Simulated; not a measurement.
## RbFeF4: the g tensor from first principles

Wanted: g, the zero-field splitting and the hyperfine couplings of RbFeF4.

Method: DFT, PBE+U, plane-wave PAW, PAW set soft_2, collinear spin, scalar-relativistic.

In doubt: on Fe and Co compounds r2SCAN can change the orbital order between nearby geometries, unless the shell is half filled (in some of the runs), which bears on forces and vibrations.

## 1. The structure

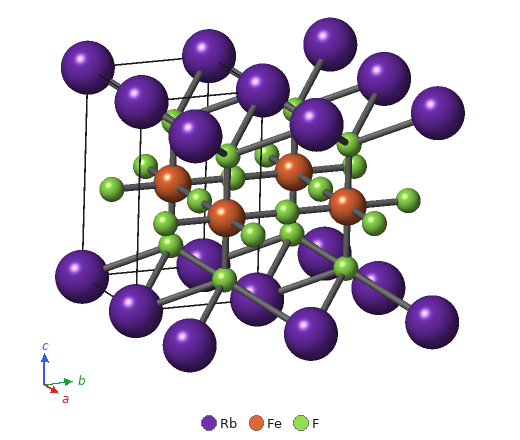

The starting structure, seen slightly off an axis (rubidium purple, iron orange, fluorine green). 2×2×1 cells are drawn. Some periodic images of atoms are drawn too.

The structure is a relaxed one from the Materials Project, so its cell can be off by a few per cent.

The primitive cell that is run holds one Fe ion, whose images are parallel to it.

## 2. Ground state and spin-orbit pass

One collinear run gives the spin density, also at the nuclei; a second pass then couples the two spin channels by spin-orbit coupling for several directions of the moment, which gives orbital moments and direction energies. U = 4 eV on Fe is meant to offset the tendency of semilocal functionals to spread the spin.

The input, input.yaml:

```yaml
crystal:
  lattice:
    - [3.894064785, 0.0, 0.0]
    - [0.0, 3.894064785, 0.0]
    - [0.0, 0.0, 6.37808434]
  atoms:
    - { symbol: Rb, position: [0.0, 0.0, 0.0] }
    - { symbol: Fe, position: [0.5, 0.5, 0.5], spin: 5.0 }
    - { symbol: F, position: [0.0, 0.5, 0.5] }
    - { symbol: F, position: [0.5, 0.0, 0.5] }
    - { symbol: F, position: [0.5, 0.5, 0.20405188] }
    - { symbol: F, position: [0.5, 0.5, 0.79594812] }
magnetization:
  spin_polarized: true
kpoints:
  mp_grid: { grid: [5, 5, 3] }
scf:
  lower_state_search: "off"
  occupations: { method: fermi_dirac, width: 0.01 }
hamiltonian:
  xc: pbe
  hubbard: [{ species: Fe, l: d, u_eff: 4 }]
output:
  efg: { contact_densities: true, quadrupole_moments_barn: { Rb: 0.1335 } }
  forces: true
  eigenstates:
    nscf_kmesh: { grid: [5, 5, 3] }
    top_band: c52
    magnetocrystalline_anisotropy:
      directions:
# [... lines on directions and stored grids left out ...]
```

Run with:

```bash
$ dft run input.yaml --threads 2 --pin off --max-ram 5120MiB --backend cpu --events-out ev --progress --plain --runs-dir out
```

Numbers of over 12 decimals in the logs are rounded to 6 here.

What it wrote:

```text
[...]
Rb: output.efg is read without spin–orbit coupling, which moves field gradients at and beside such atoms by some per cent and up to a factor of two; PAW files take it under magnetization.noncollinear and magnetization.spin_orbit
Engine: dft, aarch64-unknown-linux-gnu
Pseudopotentials: kind: paw
Pseudopotential: Rb, paw, valence charge 9, recommended cutoff 420 eV (normal), Rb.paw
Pseudopotential: Fe, paw, valence charge 16, recommended cutoff 420 eV (normal), Fe.paw
Pseudopotential: F, paw, valence charge 7, recommended cutoff 420 eV (normal), F.paw
Functional definition: PBE
  parameter kappa = 0.804
  parameter beta = 0.066725
  exchange = pbe_x(kappa = kappa, mu = beta*pi^2/3)
  correlation = pbe_c(beta = beta)
Crystal: 6 atoms, lattice volume = 96.716 Å³
Basis set: ecut = 420 eV, 1893 PW (Γ), exchange–correlation on 54×54×90 points (8 copies of the dense FFT grid, shifted against one another)
Bands: 35, of which v1, the nominal top of the filled ones, is band 27 counted from 1 (26 counted from 0)
Symmetry: 16 space group operations
Space group: P4/mmm (ITA 123), of the structure as read, at distance tolerance 4.6e-5 Å
Magnetic group: BNS 123.339 (UNI 999), of the structure as read, at distance tolerance 4.6e-5 Å
k-points: 12 of 75
Non-local potential: Rb, projectors of the file, l = 0: 3, l = 1: 2, l = 2: 2
Non-local potential: Fe, projectors of the file, l = 0: 3, l = 1: 2, l = 2: 3, l = 3: 1
Non-local potential: F, projectors of the file, l = 0: 2, l = 1: 2, l = 2: 1
PAW form: soft (Blöchl's): semilocal exchange-correlation on the pseudo side does not see the compensation charge
PAW one-centre angular grid: Rb, 110 points (default); XC on 64 Gauss nodes
PAW one-centre angular grid: Fe, 590 points (default); XC on 64 Gauss nodes
PAW one-centre angular grid: F, 110 points (default); XC on 64 Gauss nodes
Initial density: superposition of atomic densities (chi_scale 0.1, normalization cell, long waves kept (reshape's long-wave potential 0.15 eV rms))
Starting moments: Σ|m| = 5 μB on 1 of 6 sites
Initial wavefunctions: pseudopotential atomic-orbital guess
Functional: x = pbe(κ = 0.804, μ = 0.219515), c = pbe(β = 0.066725)
SCF iter   1: F=—  HF=-10991.536285 eV  |F-HF|=—  |Δ(HF+E_count)|=         —  Δρ=3.31e-1 (↑9.95e-2 ↓3.31e-1)  dr2=1.44e2  dr2_m=1.76e1  M=2.067 μB ∫|m|=2.117 μB  β_m=0.30  ethr=3.10e-3  ⟨swp⟩=8.2  Hψ=3841  notcnv=0
preconditioner: auto → Kerker (q_TF=auto, 2.468 Å⁻¹)  [metal: Δε(μ)=0.013 eV  Ē_g=13.104 eV  σ=0.010 eV  W_gap=0.30  n_scr=20 (ndim 8)  ℏωp=24.8 eV  f_vac=0.069  D(μ)=10.09/eV (n_scr^D=132)]
spin=Collinear: Kerker preconditioning applied to the charge; magnetization (m = ρ↑ − ρ↓) channel mixes plain (no charge-response kernel on spin).
SCF iter   2: F=—  HF=-10986.199645 eV  |F-HF|=—  |Δ(HF+E_count)|=    5.34e0  Δρ=9.79e-2 (↑5.20e-2 ↓9.79e-2)  dr2=1.28e1  dr2_m=1.34e0  M=5.000 μB ∫|m|=5.002 μB  β_m=1.00  ethr=3.10e-3  ⟨swp⟩=4.0  Hψ=2364  notcnv=0  defer=51
preconditioner: auto → Resta (q_TF=auto, 2.468 Å⁻¹)  ε∞=3.8  [insulator: Δε(μ)=2.009 eV  Ē_g=14.722 eV  σ=0.010 eV  W_gap=1.00  n_scr=20 (ndim 8)  ℏωp=24.8 eV  f_vac=0.063  D(μ)=0.00/eV (n_scr^D=0)  ε∞_Penn≈3.8]
spin=Collinear: Resta preconditioning applied to the charge; magnetization (m = ρ↑ − ρ↓) channel mixes plain (no charge-response kernel on spin).
SCF iter   3: F=—  HF=-10983.710790 eV  |F-HF|=—  |Δ(HF+E_count)|=    2.49e0  Δρ=4.14e-2 (↑3.65e-2 ↓4.14e-2)  dr2=5.26e0  dr2_m=1.83e-2  M=5.000 μB ∫|m|=5.006 μB  β_m=1.00  ethr=3.10e-3  ⟨swp⟩=3.1  Hψ=1917  notcnv=0  defer=64
SCF iter   4: F=—  HF=-10983.252145 eV  |F-HF|=—  |Δ(HF+E_count)|=   4.59e-1  Δρ=2.59e-2 (↑1.62e-2 ↓2.59e-2)  dr2=1.04e0  dr2_m=7.59e-2  M=5.000 μB ∫|m|=5.002 μB  β_m=0.30  ethr=3.10e-3  ⟨swp⟩=3.5  Hψ=2069  notcnv=0  defer=91
Mixer restart at iter 4: flushing history
spin-set hold released at iteration 4 (site moments contracting): the magnetisation degrees of freedom join the quasi-Newton model from the next iteration; the mixer history was flushed
SCF iter   5: F=—  HF=-10983.160245 eV  |F-HF|=—  |Δ(HF+E_count)|=   9.19e-2  Δρ=6.79e-3 (↑6.79e-3 ↓6.38e-3)  dr2=2.77e-1  dr2_m=1.14e-2  M=5.000 μB ∫|m|=5.007 μB  β_m=0.38  ethr=1.95e-3  ⟨swp⟩=2.6  Hψ=1624  notcnv=0  defer=91
SCF iter   6: F=—  HF=-10983.260122 eV  |F-HF|=—  |Δ(HF+E_count)|=   9.99e-2  Δρ=4.60e-3 (↑4.50e-3 ↓4.60e-3)  dr2=1.55e-1  dr2_m=4.86e-3  M=5.000 μB ∫|m|=5.008 μB  β_m=0.69  ethr=5.22e-4  ⟨swp⟩=2.2  Hψ=1044  notcnv=0  defer=91
SCF iter   7: F=—  HF=-10983.287063 eV  |F-HF|=—  |Δ(HF+E_count)|=   2.69e-2  Δρ=1.85e-3 (↑1.85e-3 ↓1.67e-3)  dr2=1.41e-2  dr2_m=3.41e-4  M=5.000 μB ∫|m|=5.012 μB  β_m=0.81  ethr=2.93e-4  ⟨swp⟩=2.9  Hψ=1573  notcnv=0  defer=94
SCF iter   8: F=—  HF=-10983.286651 eV  |F-HF|=—  |Δ(HF+E_count)|=   4.13e-4  Δρ=2.32e-3 (↑1.18e-3 ↓2.32e-3)  dr2=8.60e-3  dr2_m=4.54e-4  M=5.000 μB ∫|m|=5.012 μB  β_m=0.77  ethr=2.66e-5  ⟨swp⟩=2.6  Hψ=1648  notcnv=0  defer=93
SCF iter   9: F=—  HF=-10983.284986 eV  |F-HF|=—  |Δ(HF+E_count)|=   1.66e-3  Δρ=3.47e-4 (↑3.31e-4 ↓3.47e-4)  dr2=2.98e-4  dr2_m=2.31e-5  M=5.000 μB ∫|m|=5.013 μB  β_m=0.80  ethr=1.62e-5  ⟨swp⟩=2.5  Hψ=1369  notcnv=0  defer=93
SCF iter  10: F=—  HF=-10983.284999 eV  |F-HF|=—  |Δ(HF+E_count)|=   1.29e-5  Δρ=1.59e-4 (↑8.97e-5 ↓1.59e-4)  dr2=4.37e-5  dr2_m=2.01e-6  M=5.000 μB ∫|m|=5.013 μB  β_m=0.83  ethr=5.63e-7  ⟨swp⟩=2.0  Hψ=1371  notcnv=0  defer=93
SCF iter  11: F=—  HF=-10983.285006 eV  |F-HF|=—  |Δ(HF+E_count)|=   7.06e-6  Δρ=7.83e-5 (↑6.41e-5 ↓7.83e-5)  dr2=1.13e-5  dr2_m=8.96e-7  M=5.000 μB ∫|m|=5.013 μB  β_m=0.88  ethr=8.25e-8  ⟨swp⟩=2.0  Hψ=1286  notcnv=0  defer=93
SCF iter  12: F=—  HF=-10983.285007 eV  |F-HF|=—  |Δ(HF+E_count)|=   1.14e-6  Δρ=1.76e-5 (↑1.15e-5 ↓1.76e-5)  dr2=5.97e-7  dr2_m=3.69e-8  M=5.000 μB ∫|m|=5.013 μB  β_m=0.94  ethr=2.14e-8  ⟨swp⟩=2.0  Hψ=1420  notcnv=0  defer=93
SCF iter  13: F=—  HF=-10983.285008 eV  |F-HF|=—  |Δ(HF+E_count)|=   3.29e-7  Δρ=6.98e-6 (↑4.66e-6 ↓6.98e-6)  dr2=1.05e-7  dr2_m=2.37e-9  M=5.000 μB ∫|m|=5.013 μB  β_m=0.97  ethr=1.13e-9  ⟨swp⟩=2.0  Hψ=1262  notcnv=0  defer=93
SCF iter  14: F=-10983.285008 eV  HF=-10983.285008 eV  |F-HF|=2.07e-8  |Δ(HF+E_count)|=   2.61e-8  Δρ=3.59e-6 (↑2.55e-6 ↓3.59e-6)  dr2=2.65e-8  dr2_m=4.68e-10  M=5.000 μB ∫|m|=5.013 μB  ethr=1.89e-10  ⟨swp⟩=15.8  Hψ=6364  notcnv=0
SCF 1 converged in 14 iterations: F = -10983.285008 eV  dr2 = 2.65e-8
  greatest PAW one-centre occupation: 1.002 electrons in one spin orbital (limit 2), on the Fe atom at site 1 (counted from 0), in its partial waves of l = 1
NSCF: frozen V_eff on 12 k-points
Magnetocrystalline anisotropy: 0 of 12 k-points coupled
Magnetocrystalline anisotropy: 12 of 12 k-points coupled
SCF converged after 14 iterations
Magnetization: 5.0000 μB (29.0000 up, 24.0000 down)
Absolute magnetization: 5.0130 μB (∫|ρ↑−ρ↓|, with the PAW one-centre terms)
Spin contamination: 0.0025 ħ² per cell (⟨S²⟩ above its minimum at these occupations)
Per-site moments (μB) at R_I (Å): [(0.00161491, 1.256309), (3.994944, 0.778628), (0.143651, 0.803151), (0.143651, 0.803151), (0.123250, 0.778628), (0.123250, 0.778628)]
Free energy (F): -10983.285008 eV
Harris-Foulkes:  -10983.285008 eV  (|F-HF|=2.07e-8)
Internal energy: -10983.285008 eV  (E = F + TS)
E sigma→0 (E₀):  -10983.285008 eV
Fermi energy:    4.237365 eV
[...]
--- Forces (eV/Å), atoms counted from 1 ---
  atom   1  Rb    -0.00000000    -0.00000000     0.00000000
  atom   2  Fe     0.00000000    -0.00000000     0.00000000
  atom   3  F      0.00000000     0.00000000     0.00000000
  atom   4  F      0.00000000     0.00000000     0.00000000
  atom   5  F      0.00000000     0.00000000    -0.32183623
  atom   6  F      0.00000000     0.00000000     0.32183623
  max |Σ_I F_I| component: 9.21e-29 eV/Å
--- PAW observables at the nuclei: V_zz in 10²¹ V/m², potentials from the cell's mean, atoms counted from 1 ---
  atom   1  Rb V_zz =    +1.578938   η = 0.0000   by run symmetry: allowed   C_q = +5.0968 MHz
            electrostatic potential = -5304.644710 V   contact ρ = 361967.894914 e/Å³   contact ρ_s (e/Å³): all electrons +0.057420, valence +0.057248
  atom   2  Fe V_zz =    -7.079857   η = 0.0000   by run symmetry: allowed
            electrostatic potential = -3196.455740 V   contact ρ = 100569.046591 e/Å³   contact ρ_s (e/Å³): all electrons -3.769791, valence +7.028011
  atom   3  F  V_zz =   +10.907902   η = 0.0607   by run symmetry: allowed
            electrostatic potential = -735.948619 V   contact ρ = 3126.773417 e/Å³   contact ρ_s (e/Å³): all electrons +1.294351, valence +1.601671
  atom   4  F  V_zz =   +10.907902   η = 0.0607   by run symmetry: allowed
            electrostatic potential = -735.948619 V   contact ρ = 3126.773417 e/Å³   contact ρ_s (e/Å³): all electrons +1.294351, valence +1.601671
  atom   5  F  V_zz =    +5.434708   η = 0.0000   by run symmetry: allowed
            electrostatic potential = -736.754089 V   contact ρ = 3127.577529 e/Å³   contact ρ_s (e/Å³): all electrons +0.446539, valence +0.685467
  atom   6  F  V_zz =    +5.434708   η = 0.0000   by run symmetry: allowed
            electrostatic potential = -736.754089 V   contact ρ = 3127.577529 e/Å³   contact ρ_s (e/Å³): all electrons +0.446539, valence +0.685467
--- Band table (eV; the first three rows and the last of 24) ---
[...]
Occupation matrices written to <dir>
```

Run time: 42 s. Hardware: 2 threads of Arm Neoverse V2, shared host; peak memory 0.47 GiB.

The cell carries 5.00 μB, S = 5/2 on each ion. Fe (atom 2) has 6 F at 1.89 to 1.95 Å round it and 3.99 μB in its sphere.

The spin-orbit pass, by direction of the magnetisation (its table summed over the atoms):

```
direction  energy (meV)  orbital moment (μB)  on atom 2 (μB)
  [1 0 0]        0.0000               0.0166          0.0123
  [0 1 0]        0.0000               0.0166          0.0123
  [0 0 1]       -0.1825               0.0106          0.0078
  [1 1 0]       -0.0009               0.0166          0.0123
  [1 0 1]       -0.0931               0.0136          0.0100
  [0 1 1]       -0.0931               0.0136          0.0100
  [1 1 1]       -0.0628               0.0146          0.0108
```

With g(n) = 2.0023 + L(n)/S, L and S summed over the cell's ions (S = 5/2), fitted to a symmetric tensor and averaged over the point group, the principal values are:

```
     g  axis x  axis y  axis z
2.0066    0.00    0.00    1.00
2.0090    0.00    1.00    0.00
2.0090    1.00    0.00    0.00
```

The direction energies per ion, fitted to a tensor and divided by S(S − 1/2), give D = -0.294 cm⁻¹ (-8.83 GHz).

Isotropic hyperfine couplings from the spin density at the nuclei:

```
atom  nucleus  atoms with this value  A_iso (MHz)
   3      ¹⁹F                      2        161.2
   5      ¹⁹F                      2         55.6
   2     ⁵⁷Fe                      1        -16.2
   1     ⁸⁷Rb                      1          2.5
```

The ion's own value rests on core polarisation and comes out too small in this program at this level.

## 3. The ladder

No level is known beforehand to be right for these quantities, so the functional, U, numerical settings and the positions are varied. All functionals run on PAW datasets made for PBE.

Times are on 2 threads of Arm Neoverse V2, shared host.

```
                             run   mesh  time  moment (μB)      g₁      g₂      g₃  D (MHz)  A_iso ⁵⁷Fe (MHz)  A_iso ¹⁹F (MHz)
                   PBE+U Fe 4 eV  5×5×3  42 s         5.00  2.0066  2.0090  2.0090    -8826             -16.2            161.2
                             PBE  5×5×3  42 s         5.00  2.0085  2.0097  2.0097   -20388             -15.9            179.6
                          r2SCAN  5×5×3  27 s         5.00  2.0055  2.0073  2.0073     1876             -13.5            191.2
PBE+U Fe 4 eV, relaxed positions  5×5×3  43 s         5.00  2.0065  2.0092  2.0092    -6366             -16.4            160.0
 PBE+U Fe 4 eV, smearing 0.05 eV  5×5×3  48 s         5.00  2.0066  2.0090  2.0090    -8826             -16.2            161.2
                PBEsol+U Fe 4 eV  5×5×3  48 s         5.00  2.0065  2.0089  2.0089    -7318             -16.8            156.5
```

## 4. What came out

```yaml
spin: S = 5/2 on Fe (as for Fe³⁺ high-spin d⁵), 6 F at 1.89 to 1.95 Å
g: ⊥ 2.0090, ∥ 2.0066
d: -0.294 cm⁻¹ (-8.83 GHz)
a_iso_on_f_atom_3: 161.2 MHz (¹⁹F)
a_iso_on_f_atom_5: 55.6 MHz (¹⁹F)
a_iso_on_fe_atom_2: -16.2 MHz (⁵⁷Fe)
a_iso_on_rb_atom_1: 2.5 MHz (⁸⁷Rb), unsettled: 1.5 to 2.9 over the runs
```

What this shows: As a paramagnet of local spins, RbFeF4 has S = 5/2 on each ion and g = ⊥ 2.0090, ∥ 2.0066, with D = -0.294 cm⁻¹ (-8.83 GHz) (PBE+U Fe 4 eV); the run puts the contact coupling on Fe at -16 MHz. The shift from the free-electron value is small, as for a half-filled shell without orbital momentum. The mean g shift is +0.007 at U = 0 eV and +0.006 at U = 4 eV. The run with smearing 0.05 eV moves g by less than 0.0001. Over the levels the principal g values move by up to 0.0029. Over the levels whose D holds up it spans -0.68 cm⁻¹ (-20.4 GHz) to +0.0626 cm⁻¹ (+1.88 GHz). Relaxing the positions moves the mean g by +0.0001 and D from -8826 to -6366 MHz. Orbital moments are counted in the atomic spheres alone. The contact coupling of a d ion comes from core polarisation, which the runs underestimate, at times by more than half, by the functional and perhaps by the program's treatment of the core; the orbital part of the hyperfine coupling isn't included. The parallel pattern is a device, not a claim about the crystal's order. In it the couplings also hold the fields sent by neighbouring ions, which cancel in part in other patterns, so they aren't those of a dilute ion. In a concentrated magnet the direction energies also hold anisotropic exchange, and the dipolar anisotropy, which can be as large as this, is left out, so the crystal's easy axis can differ.

[Logs are printed without paths, hosts, clocks, repeated set-up lines and the standing remarks that a program may print on its own settings, such as how far it seeks lower states.]

[Hosts, paths, dates, database ids (printed as entryN), source tags and the programs' standing remarks are cut or masked in the printed files.]

[A later check with an all-electron program, on Mn²⁺ in one crystal, gave about the same coupling, so for Mn the shortfall against experiment is probably not the program's treatment of the core; other ions were not checked so.]
